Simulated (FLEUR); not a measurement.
# Magnetic state of HoSb from several starts, part 2 of 3

A self-consistent run ends on one state, which hangs on the start. Several orders of HoSb are started in FLEUR and their energies compared.

FLEUR MaX-R8.1; PBE with U = 6 eV on Ho f; all-electron FLAPW, Dirac cores, scalar-relativistic bands.

So far, largest spin moment in the muffin-tin sphere (μB): step 2 (start 1: ferro +) 4.02.

## (3) Start 2: antiferro q=(0,1/2,1/2) +-

Another pattern of signs weighs the neighbour shells otherwise.

The cell is doubled to 4 atoms to hold this order. The mesh is halved along the doubled vector, so that both cells sample the same points. The k list default-1 (kpts.xml, not shown) is a Γ-centred 6×3×6 mesh.

The input, inp.xml:

```
<?xml version="1.0" encoding="UTF-8" standalone="no"?>
<fleurInput fleurInputVersion="0.39">
   <comment>
      HoSb
   </comment>
   <calculationSetup>
      <cutoffs Kmax="3.6" Gmax="10.8" GmaxXC="10.8" numbands="0"/>
      <scfLoop itmax="130" minDistance="0.0001" maxIterBroyd="15" imix="Anderson" alpha="0.05" precondParam="0.0" spinf="2.0" sdNocoIR="T"/>
      <coreElectrons ctail="T" frcor="F" kcrel="0" coretail_lmax="0"/>
      <xcFunctional name="pbe" relativisticCorrections="F"/>
      <magnetism jspins="2"/>
      <soc l_soc="F" theta="0.0" phi="0.0" spav="F"/>
      <expertModes spex="0" secvar="F"/>
      <geometryOptimization l_f="F" forcealpha="1.0" forcemix="BFGS" epsdisp="0.00001" epsforce="0.00001"/>
      <ldaU l_linMix="F" mixParam="0.05" spinf="1.0"/>
   </calculationSetup>
   <cell>
      <bzIntegration valenceElectrons="72.0" mode="hist" fermiSmearingEnergy="0.00293995">
         <kPointListSelection listName="default-1"/>
         <xi:include xmlns:xi="http://www.w3.org/2001/XInclude" href="kpts.xml"> </xi:include>
      </bzIntegration>
      <xi:include xmlns:xi="http://www.w3.org/2001/XInclude" href="sym.xml"> </xi:include>
      <bulkLattice scale="1.0">
         <bravaisMatrix>
            <row-1>    0.0000000000000000     5.7920105718989996     5.7920105718989996</row-1>
            <row-2>   11.5840211437979992     0.0000000000000000    11.5840211437979992</row-2>
            <row-3>   11.5840211437979992     5.7920105718989996     5.7920105718989996</row-3>
         </bravaisMatrix>
      </bulkLattice>
   </cell>
   <atomSpecies>
      <species name="Holmium (H4.000" element="Ho" atomicNumber="67">
         <mtSphere radius="2.8" gridPoints="925" logIncrement="0.014"/>
         <atomicCutoffs lmax="10" lnonsphr="8"/>
         <electronConfig flipSpins="F">
            <coreConfig>(1s1/2) (2s1/2) (2p1/2) (2p3/2) (3s1/2) (3p1/2) (3p3/2) (4s1/2) (3d3/2) (3d5/2) (4p1/2) (4p3/2) (4d3/2) (4d5/2)</coreConfig>
            <valenceConfig>(5s1/2) (5p1/2) (5p3/2) (6s1/2) (4f5/2) (4f7/2)</valenceConfig>
            <stateOccupation state="(4f5/2)" spinUp="3.0" spinDown="1.7142857142857"/>
            <stateOccupation state="(4f7/2)" spinUp="4.0" spinDown="2.2857142857143"/>
         </electronConfig>
         <energyParameters s="6" p="6" d="5" f="4"/>
         <ldaU l="3" U="6.0" J="0.0" l_amf="F"/>
         <lo type="SCLO" l="0" n="5" eDeriv="0"/>
         <lo type="SCLO" l="1" n="5" eDeriv="0"/>
      </species>
      <species name="Holmium (H-4.000" element="Ho" atomicNumber="67">
         <mtSphere radius="2.8" gridPoints="925" logIncrement="0.014"/>
         <atomicCutoffs lmax="10" lnonsphr="8"/>
         <electronConfig flipSpins="F">
            <coreConfig>(1s1/2) (2s1/2) (2p1/2) (2p3/2) (3s1/2) (3p1/2) (3p3/2) (4s1/2) (3d3/2) (3d5/2) (4p1/2) (4p3/2) (4d3/2) (4d5/2)</coreConfig>
            <valenceConfig>(5s1/2) (5p1/2) (5p3/2) (6s1/2) (4f5/2) (4f7/2)</valenceConfig>
            <stateOccupation state="(4f5/2)" spinUp="1.7142857142857" spinDown="3.0"/>
            <stateOccupation state="(4f7/2)" spinUp="2.2857142857143" spinDown="4.0"/>
         </electronConfig>
         <energyParameters s="6" p="6" d="5" f="4"/>
         <ldaU l="3" U="6.0" J="0.0" l_amf="F"/>
         <lo type="SCLO" l="0" n="5" eDeriv="0"/>
         <lo type="SCLO" l="1" n="5" eDeriv="0"/>
      </species>
      <species name="Antimony (Sb)" element="Sb" atomicNumber="51">
         <mtSphere radius="2.8" gridPoints="925" logIncrement="0.014"/>
         <atomicCutoffs lmax="10" lnonsphr="8"/>
         <electronConfig flipSpins="F">
            <coreConfig>(1s1/2) (2s1/2) (2p1/2) (2p3/2) (3s1/2) (3p1/2) (3p3/2) (4s1/2) (3d3/2) (3d5/2) (4p1/2) (4p3/2)</coreConfig>
            <valenceConfig>(5s1/2) (4d3/2) (4d5/2) (5p1/2) (5p3/2)</valenceConfig>
            <stateOccupation state="(5p1/2)" spinUp="0.500000" spinDown="0.500000"/>
            <stateOccupation state="(5p3/2)" spinUp="1.000000" spinDown="1.000000"/>
         </electronConfig>
         <energyParameters s="5" p="5" d="5" f="4"/>
         <lo type="SCLO" l="2" n="4" eDeriv="0"/>
      </species>
   </atomSpecies>
   <atomGroups>
      <atomGroup species="Holmium (H4.000">
         <relPos label="                   1">.0000000000 .0000000000 .0000000000</relPos>
         <force calculate="T" relaxXYZ="TTT"/>
      </atomGroup>
      <atomGroup species="Holmium (H-4.000">
         <relPos label="                   2">.0000000000 1.000/2.000 .0000000000</relPos>
         <force calculate="T" relaxXYZ="TTT"/>
      </atomGroup>
      <atomGroup species="Antimony (Sb)">
         <relPos label="                   3">1.000/2.000 .0000000000 1.000/2.000</relPos>
         <force calculate="T" relaxXYZ="TTT"/>
      </atomGroup>
      <atomGroup species="Antimony (Sb)">
         <relPos label="                   4">1.000/2.000 1.000/2.000 1.000/2.000</relPos>
         <force calculate="T" relaxXYZ="TTT"/>
      </atomGroup>
   </atomGroups>
   <output dos="F" band="F" slice="F">
      <bandDOS minEnergy="-.5*Htr" maxEnergy="0.5*Htr" sigma="0.015" storeEVData="T"/>
      <plotting iplot="0" polar="F">
         <plot TwoD="T" vec1="  1.0  0.0  0.0" vec2="  0.0  1.0  0.0" vec3="  0.0  0.0  1.0" zero="  0.0  0.0  0.0" file="plot"/>
      </plotting>
      <moessbauerParams electricFieldGradient="F" isomerShift="F" coreHyperfine="F" valenceHyperfine="F"/>
   </output>
</fleurInput>
```

The input, crystal.txt:

```
HoSb
&input film=F cartesian=F /
0.00000000000  3.06500000000  3.06500000000
6.13000000000  0.00000000000  6.13000000000
6.13000000000  3.06500000000  3.06500000000
1.8897261246
1.0 1.0 1.0

4
67 0.00000000000  0.00000000000  0.00000000000 : 4.000
67 0.00000000000  0.50000000000  0.00000000000 : -4.000
51 0.50000000000  0.00000000000  0.50000000000
51 0.50000000000  0.50000000000  0.50000000000

&kpt div1=6 div2=3 div3=6 gamma=T /
```

The run is started by

```bash
OMP_NUM_THREADS=1 inpgen -f crystal.txt > inpgen.log  # inp.xml is then edited as shown
OMP_NUM_THREADS=1 mpirun -n 4 fleur_MPI > fleur.log
```

What it wrote:

```text
[banner, memory and clock lines left out]
Welcome to FLEUR        (www.flapw.de)
      MaX-Release 8.1          (www.max-centre.eu)

 ========== k-point set info ==========
 Selected k-point list: default-1
 k-point list type: mesh
 0 x 0 x 0
 Number of k points: 36

 ------------Calculation Setup---------------------------
 Number of PE/node        :            4
 Number of OMP-threads    :            1
 k-points in parallel     :            4
 pe's per k-point         :            1
 No of k-point loops      :            9
 Eigenvalue solver        :       lapack
 Number of basis functions:          673
 Approximate size of matrices (H+S) per k-point:         0.007 GB
 Iteration:     1   Distance:      46.31544271 me/bohr^3
 Iteration:     2   Distance:      43.21180828 me/bohr^3
 Iteration:     3   Distance:      40.09780158 me/bohr^3
 Iteration:     4   Distance:     101.41026969 me/bohr^3
 Iteration:     5   Distance:      26.48025141 me/bohr^3
 Iteration:     6   Distance:      37.28433467 me/bohr^3
 Iteration:     7   Distance:      13.02746434 me/bohr^3
 Iteration:     8   Distance:       3.84926249 me/bohr^3
 Iteration:     9   Distance:       3.51289765 me/bohr^3
 Iteration:    10   Distance:       4.53887684 me/bohr^3
 Iteration:    11   Distance:       3.90434215 me/bohr^3
 Iteration:    12   Distance:       3.25810525 me/bohr^3
 Iteration:    13   Distance:       2.93047732 me/bohr^3
 Iteration:    14   Distance:       2.90619723 me/bohr^3
 Iteration:    15   Distance:       2.48048129 me/bohr^3
 Iteration:    16   Distance:       2.39495321 me/bohr^3
 Iteration:    17   Distance:       1.63829451 me/bohr^3
 Iteration:    18   Distance:       1.25131061 me/bohr^3
 Iteration:    19   Distance:       0.27964031 me/bohr^3
 Iteration:    20   Distance:       0.08736918 me/bohr^3
 Iteration:    21   Distance:       0.08500168 me/bohr^3
 Iteration:    22   Distance:       0.02348811 me/bohr^3
 Iteration:    23   Distance:       0.00748783 me/bohr^3
 Iteration:    24   Distance:       0.01235528 me/bohr^3
 Iteration:    25   Distance:       0.00115539 me/bohr^3
 Iteration:    26   Distance:       0.00121251 me/bohr^3
 Iteration:    27   Distance:       0.00064370 me/bohr^3
 Iteration:    28   Distance:       0.00017578 me/bohr^3
 Iteration:    29   Distance:       0.00003808 me/bohr^3

 ********************************************************************
 Run finished successfully
 Stop message:
   all done
 ********************************************************************

--- out.xml (last complete iteration) ---
<iteration numberForCurrentRun="   29" overallNumber="   29">
         [... left out ...]
         <bandgap value="0.1070564573" units="eV"/>
         <sumValenceSingleParticleEnergies value="-26.0535067805" units="Htr"/>
         <FermiEnergy value="0.2747965385" units="Htr"/>
         <valenceDensity>
            <mtCharges spin="1">
               <mtCharge atomType="1" total="11.5509717" s="1.0947553" p="3.0285362" d="0.4389547" f="6.9860990"/>
               <mtCharge atomType="2" total="7.5295462" s="1.0887849" p="3.0174959" d="0.3841018" f="3.0365733"/>
               <mtCharge atomType="3" total="6.9247700" s="0.7330249" p="1.1769152" d="5.0068109" f="0.0059972"/>
               <mtCharge atomType="4" total="6.9128365" s="0.7318963" p="1.1647580" d="5.0078930" f="0.0061842"/>
            </mtCharges>
            <mtCharges spin="2">
               <mtCharge atomType="1" total="7.5295460" s="1.0887849" p="3.0174959" d="0.3841017" f="3.0365732"/>
               <mtCharge atomType="2" total="11.5509718" s="1.0947554" p="3.0285363" d="0.4389548" f="6.9860990"/>
               <mtCharge atomType="3" total="6.9128365" s="0.7318963" p="1.1647580" d="5.0078930" f="0.0061842"/>
               <mtCharge atomType="4" total="6.9247700" s="0.7330249" p="1.1769152" d="5.0068109" f="0.0059972"/>
            </mtCharges>
            <spinDependentCharge spin="1" total="36.0000000" interstitial="3.0818756" mtSpheres="32.9181244"/>
            <spinDependentCharge spin="2" total="36.0000000" interstitial="3.0818757" mtSpheres="32.9181243"/>
            <totalCharge value="72.0000000000"/>
         </valenceDensity>
         [... left out ...]
         <magneticMomentsInMTSpheres units="muBohr">
            <globalMagMoment atomType="1" vec="0.00000   0.00000   4.02143"/>
            <localMagMoment atomType="1" vec="0.00000   0.00000   4.02143"/>
            <globalMagMoment atomType="2" vec="0.00000   0.00000  -4.02143"/>
            <localMagMoment atomType="2" vec="0.00000   0.00000  -4.02143"/>
            <globalMagMoment atomType="3" vec="0.00000   0.00000   0.01193"/>
            <localMagMoment atomType="3" vec="0.00000   0.00000   0.01193"/>
            <globalMagMoment atomType="4" vec="0.00000   0.00000  -0.01193"/>
            <localMagMoment atomType="4" vec="0.00000   0.00000  -0.01193"/>
         </magneticMomentsInMTSpheres>
         [... left out ...]
         <totalEnergy value="   -38224.5347731016" units="Htr">
            <sumOfEigenvalues value="   -23357.2791338969">
               <coreElectrons value="-23331.2256271163"/>
               <valenceElectrons value="-26.0535067805"/>
            </sumOfEigenvalues>
            <densityCoulombPotentialIntegral value="-63676.3204390411"/>
            <densityEffectivePotentialIntegral value="-64833.0200823703"/>
            <chargeDenXCDenIntegral value="-885.2815803132"/>
            <FockExchangeEnergyValence value="0.0000000000"/>
            <FockExchangeEnergyCore value="0.0000000000"/>
         [... left out ...]
            <dftUCorrection value="-2.1934118054"/>
            <tkbTimesEntropy value="0.0006473239"/>
            <freeEnergy value="-38224.5354204254"/>
            <extrapolationTo0K value="-38224.5350967635"/>
         </totalEnergy>
         [... left out ...]
         <ldaUDensityMatrixConvergence>
            <distance spin="1" distance="0.000001"/>
            <distance spin="2" distance="0.000001"/>
         </ldaUDensityMatrixConvergence>
         <densityConvergence units="me/bohr^3">
            <chargeDensity spin="1" distance="0.0000205164"/>
            <chargeDensity spin="2" distance="0.0000195620"/>
            <overallChargeDensity distance="0.0000380829"/>
            <spinDensity distance="0.0000125253"/>
         </densityConvergence>
      </iteration>
```

Run time: 2.2 min. Hardware: 4 MPI ranks of Intel Xeon 6975P-C (Granite Rapids), shared host; peak memory 0.57 GiB; 8.9 min of CPU time.

Spin moment in the muffin-tin sphere by atom:

```csv
atom,spin moment in the muffin-tin sphere (μB)
Ho1,4.02
Ho2,-4.02
Sb3,0.01
Sb4,-0.01
```

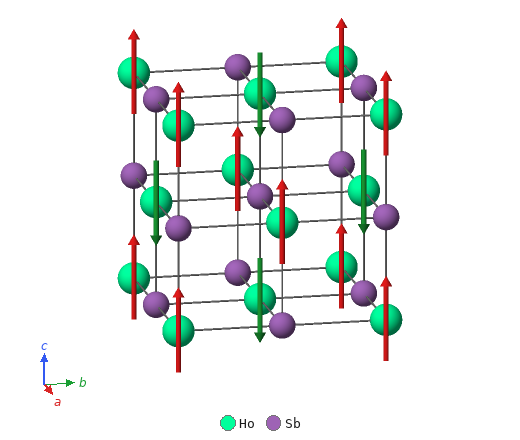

Spin moment in the muffin-tin sphere as arrows, the longest 4.02 μB. Up and down stand for the sign. Arrows give size and sign along the axis of quantisation, drawn up and down the page. The two directions have two colours. Some periodic images of atoms are drawn too.

Numbers from this step:

- free energy: -1040142.5974 eV
- program's band gap on this mesh (in a metal only a level spacing): 0.1071 eV
- magnetization: 0 μB
- final state: antiferromagnetic

It lies level with the first start, and its largest moment is 4.02 μB against 4.02 μB.

## (4) Order 3, typed as antiferro q=(0,0,1/2) +-

An opposed order shows whether neighbours prefer unlike signs.

This order needs a doubled cell of 4 atoms. The mesh is halved along the doubled vector, so that both cells sample the same points. The k list default-1 (kpts.xml, not shown) is a Γ-centred 6×6×3 mesh.

Changes to inp.xml since step 3:

```diff
@@ -25,4 +25,4 @@
             <row-1>    0.0000000000000000     5.7920105718989996     5.7920105718989996</row-1>
-            <row-2>   11.5840211437979992     0.0000000000000000    11.5840211437979992</row-2>
-            <row-3>   11.5840211437979992     5.7920105718989996     5.7920105718989996</row-3>
+            <row-2>    5.7920105718989996     0.0000000000000000     5.7920105718989996</row-2>
+            <row-3>   11.5840211437979992    11.5840211437979992     0.0000000000000000</row-3>
          </bravaisMatrix>
@@ -78,3 +78,3 @@
       <atomGroup species="Holmium (H-4.000">
-         <relPos label="                   2">.0000000000 1.000/2.000 .0000000000</relPos>
+         <relPos label="                   2">.0000000000 .0000000000 1.000/2.000</relPos>
          <force calculate="T" relaxXYZ="TTT"/>
@@ -82,7 +82,4 @@
       <atomGroup species="Antimony (Sb)">
-         <relPos label="                   3">1.000/2.000 .0000000000 1.000/2.000</relPos>
-         <force calculate="T" relaxXYZ="TTT"/>
-      </atomGroup>
-      <atomGroup species="Antimony (Sb)">
-         <relPos label="                   4">1.000/2.000 1.000/2.000 1.000/2.000</relPos>
+         <relPos label="                   3">1.000/2.000 1.000/2.000 1.000/4.000</relPos>
+         <relPos label="                   4">1.000/2.000 1.000/2.000 -1.000/4.000</relPos>
          <force calculate="T" relaxXYZ="TTT"/>
```

The input, crystal.txt:

```
HoSb
&input film=F cartesian=F /
0.00000000000  3.06500000000  3.06500000000
3.06500000000  0.00000000000  3.06500000000
6.13000000000  6.13000000000  0.00000000000
1.8897261246
1.0 1.0 1.0

4
67 0.00000000000  0.00000000000  0.00000000000 : 4.000
67 0.00000000000  0.00000000000  0.50000000000 : -4.000
51 0.50000000000  0.50000000000  0.25000000000
51 0.50000000000  0.50000000000  0.75000000000

&kpt div1=6 div2=6 div3=3 gamma=T /
```

What it wrote:

```text
[banner, memory and clock lines left out]
Welcome to FLEUR        (www.flapw.de)
      MaX-Release 8.1          (www.max-centre.eu)

 ========== k-point set info ==========
 Selected k-point list: default-1
 k-point list type: mesh
 0 x 0 x 0
 Number of k points: 36

 [... set-up left out ...]
 Iteration:     1   Distance:      46.31588559 me/bohr^3
 Iteration:     2   Distance:      43.21957677 me/bohr^3
 Iteration:     3   Distance:      40.10742702 me/bohr^3
 Iteration:     4   Distance:     101.53654430 me/bohr^3
 Iteration:     5   Distance:      26.38844907 me/bohr^3
[...]
[... left out ...]
            <freeEnergy value="-38224.5355213506"/>
            <extrapolationTo0K value="-38224.5351988242"/>
         </totalEnergy>
         [... left out ...]
         <ldaUDensityMatrixConvergence>
            <distance spin="1" distance="0.000003"/>
            <distance spin="2" distance="0.000003"/>
         </ldaUDensityMatrixConvergence>
         <densityConvergence units="me/bohr^3">
            <chargeDensity spin="1" distance="0.0000284550"/>
            <chargeDensity spin="2" distance="0.0000247815"/>
            <overallChargeDensity distance="0.0000316941"/>
            <spinDensity distance="0.0000429314"/>
         </densityConvergence>
      </iteration>
```

Wall time 3.1 min (4 MPI ranks); peak memory 0.56 GiB.

Spin moment in the muffin-tin sphere by atom:

```csv
atom,spin moment in the muffin-tin sphere (μB)
Ho1,4.03
Ho2,-4.03
Sb3,0.00
Sb4,0.00
```

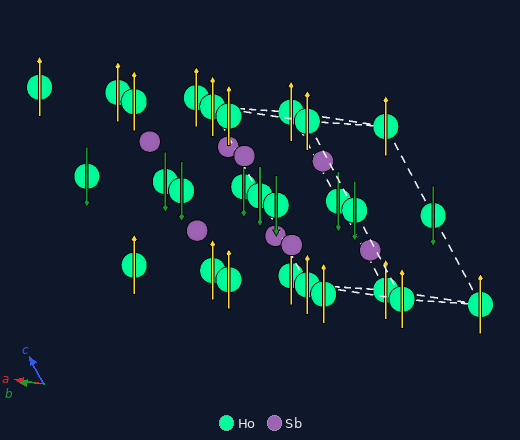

Spin moment in the muffin-tin sphere as arrows, the longest 4.03 μB. Up and down stand for the sign. Arrows give size and sign along the axis of quantisation, drawn up and down the page. The two directions have two colours. 2×2×1 cells are drawn. Some periodic images of atoms are drawn too.

This step gave:

* free energy: -1040142.6001 eV
* program's band gap on this mesh (in a metal only a level spacing): 0.1290 eV
* magnetization: 0 μB
* final state: antiferromagnetic

It lies 1.37 meV a seeded atom under the first start, and its largest moment is 4.03 μB against 4.02 μB.

## (5) Energies of the orders

Free energies are divided by the number of seeded atoms, so that cells of unlike size compare. Wavevectors q in the names are fractions of the primitive cell's reciprocal vectors.

Orders:

| start | final state | typed order kept | energy over the lowest (meV a seeded atom) | largest sphere moment (μB) | net moment (μB a primitive cell) | mesh matched | CPU time (s) |
| --- | --- | --- | --- | --- | --- | --- | --- |
| ferro + | ferromagnetic | yes | 1.367 | 4.018 | 4.005 | yes | 85.8 |
| antiferro q=(0,1/2,1/2) +- | antiferromagnetic | yes | 1.373 | 4.021 | 0 | yes | 536 |
| antiferro q=(0,0,1/2) +- | antiferromagnetic | yes | 0 | 4.034 | 0 | yes | 750.7 |

(Continued in part 3 of 3.)

[Logs and program files are shortened in this print: banners, set-up blocks, solver, clock and traceback lines can be left out without a mark of their own.]

[Logs are printed without paths, hosts, clocks, repeated set-up lines and the standing remarks that a program may print on its own settings, such as how far it seeks lower states.]

[Hosts, paths, dates, database ids (printed as entryN), source tags and the programs' standing remarks are cut or masked in the printed files.]

[Where a cell is said to come from a database of computed structures, the database is the Materials Project.]
